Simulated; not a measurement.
# Soft modes of Ag₃SI

Ag₃SI, cubic, space group Pm3̄m (No. 221), with a = 4.869 Å. The phonons were computed with PBEsol by linear response on a 2 × 2 × 2 mesh of wavevectors (a plane-wave cutoff of 420 eV and 8 × 8 × 8 k-points), at the computed lattice constants.

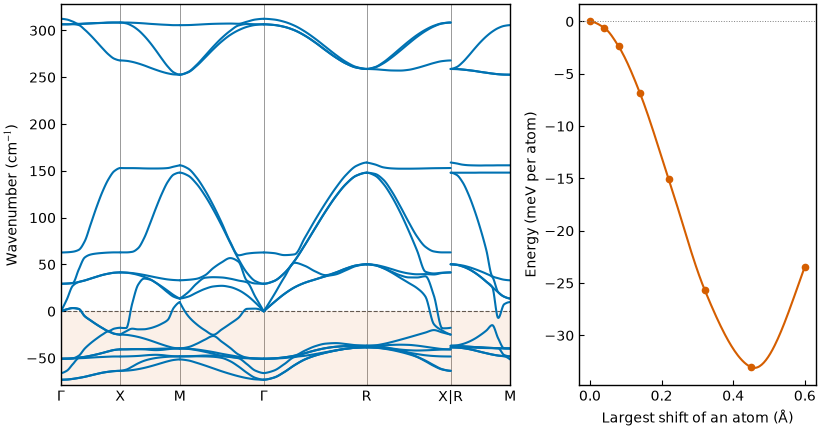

What lies below zero in the plot are imaginary frequencies. Eight branches dip below zero; the softest mode has 73.1i cm⁻¹, at Γ. In the harmonic approximation the energy therefore falls when the atoms are displaced along that mode, so this structure of Ag₃SI isn't a minimum of the energy with PBEsol. The right-hand panel shows the energy as the atoms are moved along this pattern in the fixed cell: it falls to −33.0 meV per atom at a shift of about 0.45 Å and then rises again, one side of a double well. Interpolated over the whole Brillouin zone, roughly 43 % of the modes are imaginary.

Cost of the run (DFPT phonons, PBEsol, Ag3SI, 5 atoms, k-mesh 8×8×8, cutoff 420 eV, q-mesh 2×2×2): 6.4 min of wall time on 4 threads of Arm Neoverse V2, shared host.
